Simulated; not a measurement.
# A series of single points on TiO2

System: TiO2 (I4₁/amd, 6 atoms in the cell).
Method: DFT PBE+U, scalar-relativistic, plane waves, PAW, Ueff = 4 eV on Ti d, no spin polarisation.

The 7 runs differ only in the geometry, by a strain of the cell at fixed fractional positions. Against run 4, the strain is εzz = η. The structure derives from an entry of the Crystallography Open Database.

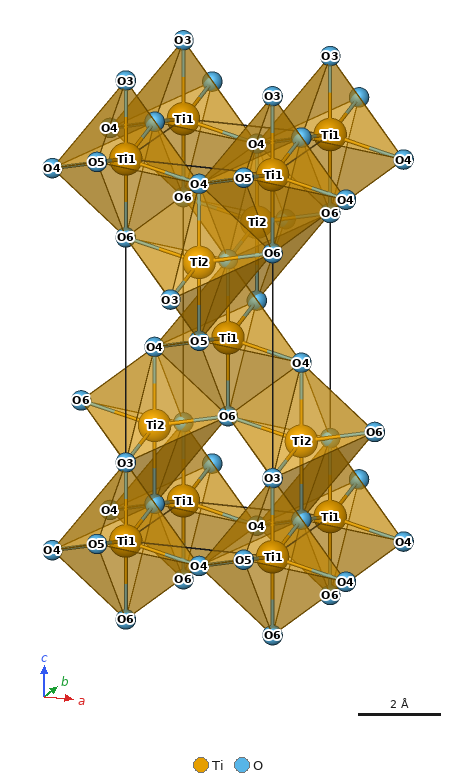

Figure 1. The structure of run 4 (polyhedral view of the cell 2 times as large as that of the calculation, set on its symmetry axes, seen slightly off an axis; polyhedra are completed across the faces of the cell; atoms are numbered from 1 in the order of the input).

**Input of run 4**
```yaml
crystal:
  lattice:
    - [-1.94065, 1.94065, 4.8887928505]
    - [1.94065, -1.94065, 4.8887928505]
    - [1.94065, 1.94065, -4.8887928505]
  atoms:
    - { symbol: Ti, position: [0.0, 0.0, 0.0] }
    - { symbol: Ti, position: [0.75, 0.25, 0.5] }
    - { symbol: O, position: [0.2052682436, 0.2052682436, 0.0] }
    - { symbol: O, position: [0.9552682436, 0.4552682436, 0.5] }
    - { symbol: O, position: [0.5447317564, 0.0447317564, 0.5] }
    - { symbol: O, position: [0.7947317564, 0.7947317564, 0.0] }
basis:
  ecutwfc: 520.0
kpoints:
  mp_grid: { grid: [8, 8, 8] }
hamiltonian:
  xc: pbe
  hubbard: { sites: [{ species: Ti, l: d, u_eff: 4.0 }] }
scf:
  occupations: { method: gaussian, width: 0.05 }
output:
  forces: true
  stress: true
  eigenvalues: true
```

Command:
```bash
dft run input.yaml --threads 2 --pin off --max-ram 4096MiB --backend cpu --events-out ev --progress --plain --runs-dir out
```

Lattice vectors (Å) and fractional positions of run 4:
```
  -1.940650    1.940650    4.888793
   1.940650   -1.940650    4.888793
   1.940650    1.940650   -4.888793
Ti  0.000000  0.000000  0.000000
Ti  0.750000  0.250000  0.500000
O   0.205268  0.205268  0.000000
O   0.955268  0.455268  0.500000
O   0.544732  0.044732  0.500000
O   0.794732  0.794732  0.000000
```

Run 2 differs from it as follows:
```diff
-    - [-1.94065, 1.94065, 4.8887928505]
-    - [1.94065, -1.94065, 4.8887928505]
-    - [1.94065, 1.94065, -4.8887928505]
+    - [-1.94065, 1.94065, 4.62805]
+    - [1.94065, -1.94065, 4.62805]
+    - [1.94065, 1.94065, -4.62805]
```

**Results, with one run withheld**

| run | strain parameter η (%) | free energy per atom, from the lowest run given (meV) | pressure (GPa) | gap on the mesh (eV) |
| --- | --- | --- | --- | --- |
| 1 | −7.9998 | 92.04 | 16.28 | 2.88 |
| 2 | −5.3335 | ? | ? | ? |
| 3 | −2.6662 | 2.12 | −0.15 | 2.66 |
| 4 | 0.0000 | 0.00 | −5.93 | 2.56 |
| 5 | 2.6664 | 16.90 | −10.52 | 2.46 |
| 6 | 5.3338 | 47.62 | −14.14 | 2.37 |
| 7 | 8.0001 | 88.09 | −17.00 | 2.28 |

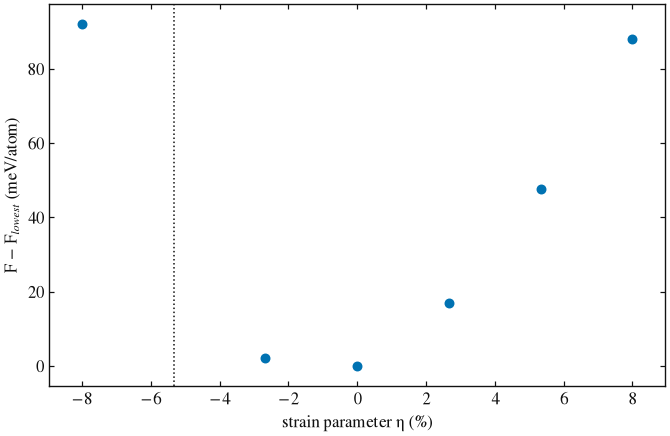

Figure 2. Free energy per atom of the runs given; the dotted line marks run 2.

Fit the runs given and predict run 2.

A cubic polynomial in the coordinate, fitted to the 6 runs given, misses them by at most 0.48 meV per atom. With x = η − 0.8890, it reads F = 3.3333 + 5.4131 x + 1.2757 x² − 0.051225 x³ (meV per atom). At run 2 it gives 31.39 meV per atom, and the run itself gives 29.94. The fit has its minimum at η = −1.0144 %. So low a polynomial doesn't follow these energies more closely. The gap on the mesh goes, without turning, from 2.88 eV in run 1 to 2.28 eV in run 7; run 2 has 2.77 eV. These are gaps of this functional on this mesh, which can miss the band edges; they aren't the measured gap.

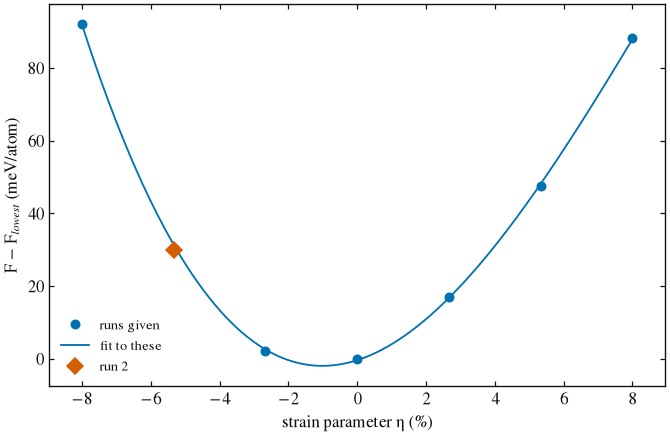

Figure 3. The fit and the withheld run.

**Output, shortened to warnings, some set-up lines, iterations and results (run 2)**
```
Basis set: ecut = 520 eV, 1873 PW (Γ), exchange–correlation on 90×90×90 points (8 copies of the dense FFT grid, shifted against one another)
Symmetry: 16 space group operations
k-points: 59 of 512
Initial density: superposition of atomic densities (chi_scale 0.1, normalization cell, long waves of neutral atoms under a Hubbard term (reshape's long-wave potential 0.00 eV rms, cloud 2.26 Å wide))
[...]
SCF iter   1: F=—  HF=-7271.625497 eV  |F-HF|=—  |Δ(HF+E_count)|=         —  Δρ=9.24e-2  dr2=6.30e0  ethr=3.10e-3  ⟨swp⟩=4.9  Hψ=7125  notcnv=0
SCF iter   2: F=—  HF=-7271.974591 eV  |F-HF|=—  |Δ(HF+E_count)|=   3.49e-1  Δρ=1.23e-1  dr2=9.60e0  ethr=3.10e-3  ⟨swp⟩=3.0  Hψ=4026  notcnv=0  defer=103
SCF iter   3: F=—  HF=-7270.578979 eV  |F-HF|=—  |Δ(HF+E_count)|=    1.40e0  Δρ=2.89e-2  dr2=5.38e-1  ethr=3.10e-3  ⟨swp⟩=3.9  Hψ=3716  notcnv=0  defer=103
SCF iter   4: F=—  HF=-7270.612892 eV  |F-HF|=—  |Δ(HF+E_count)|=   3.39e-2  Δρ=9.92e-3  dr2=3.88e-2  ethr=1.12e-3  ⟨swp⟩=2.1  Hψ=2561  notcnv=0  defer=98
SCF iter   5: F=—  HF=-7270.643049 eV  |F-HF|=—  |Δ(HF+E_count)|=   3.02e-2  Δρ=2.43e-3  dr2=2.10e-3  ethr=8.09e-5  ⟨swp⟩=2.3  Hψ=2876  notcnv=0  defer=98
SCF iter   6: F=—  HF=-7270.643798 eV  |F-HF|=—  |Δ(HF+E_count)|=   7.49e-4  Δρ=6.22e-4  dr2=2.05e-4  ethr=4.38e-6  ⟨swp⟩=2.1  Hψ=2709  notcnv=0  defer=97
SCF iter   7: F=—  HF=-7270.643764 eV  |F-HF|=—  |Δ(HF+E_count)|=   3.37e-5  Δρ=1.87e-4  dr2=1.93e-5  ethr=4.28e-7  ⟨swp⟩=2.0  Hψ=2187  notcnv=0  defer=97
SCF iter   8: F=—  HF=-7270.643808 eV  |F-HF|=—  |Δ(HF+E_count)|=   4.38e-5  Δρ=1.67e-5  dr2=1.39e-7  ethr=4.02e-8  ⟨swp⟩=2.2  Hψ=2532  notcnv=0  defer=97
SCF iter   9: F=-7270.643808 eV  HF=-7270.643808 eV  |F-HF|=4.03e-9  |Δ(HF+E_count)|=   2.65e-8  Δρ=2.80e-6  dr2=4.31e-9  ethr=2.08e-10  ⟨swp⟩=10.6  Hψ=7643  notcnv=0
SCF 1 converged in 9 iterations: F = -7270.643808 eV  dr2 = 4.31e-9
SCF converged after 9 iterations
Free energy (F): -7270.643808 eV
Harris-Foulkes:  -7270.643808 eV  (|F-HF|=4.03e-9)
Internal energy: -7270.643808 eV  (E = F + TS)
E sigma→0 (E₀):  -7270.643808 eV
Fermi energy:    8.540299 eV
--- Per-component energies (eV) ---
  E_band       = -472.255293
  E_kinetic    = 1247.435261
  E_local      = -3658.756607  (includes V_loc(G=0)·N_el)
  E_nonlocal   = 194.439118
  E_hartree    = 1419.370254
  E_xc         = -493.269362
  E_vxc        = -624.638570  (∫ρ·V_xc dr)
  E_hubbard    = 6.446693  (on-site DFT+U / exact-exchange correction)
  E_vhub       = 4.486936  (the Hubbard potential's part of the band-sum identity)
  E_paw        = -2721.038598  (= ΣΔE_a)
  E_vpaw       = -473.963965  (= ΣTr[D̂ρ^β])
  E_aug_tail   = 0.003378  (compensation charges beyond the density's cutoff)
  E_ewald      = -3265.273946
  E_smearing   = -0.000000  (= −TS)
  E_closure    = 0.000000  (closes the sum)
  Σ components = -7270.643808   (vs F -7270.643808, Δ=0.00e0)
--- Forces (eV/Å), atoms counted from 1 ---
  atom   1  Ti     0.00000000     0.00000000     0.00000000
  atom   2  Ti     0.00000000     0.00000000     0.00000000
  atom   3  O     -0.00000000     0.00000000     1.20161022
  atom   4  O      0.00000000     0.00000000     1.20161022
  atom   5  O      0.00000000     0.00000000    -1.20161022
  atom   6  O      0.00000000    -0.00000000    -1.20161022
  max |Σ_I F_I| component: 8.88e-16 eV/Å
--- Stress (GPa, compression-positive) ---
        0.089305       0.000000       0.000000
        0.000000       0.089305      -0.000000
        0.000000       0.000000      21.218245
  P = ⅓ Tr σ = 7.1323 GPa (71.323 kbar)
Occupation matrices written to [file]
```

Run times: 7 timed runs behind this (PBE+U single point; inputs of 6 atoms) needed 20 to 22 s of wall time each (median 20 s), on 2 threads of Intel Xeon at 2.5 GHz (Skylake/Cascade Lake). The hosts were shared, so the times are rough. The program was a development build.
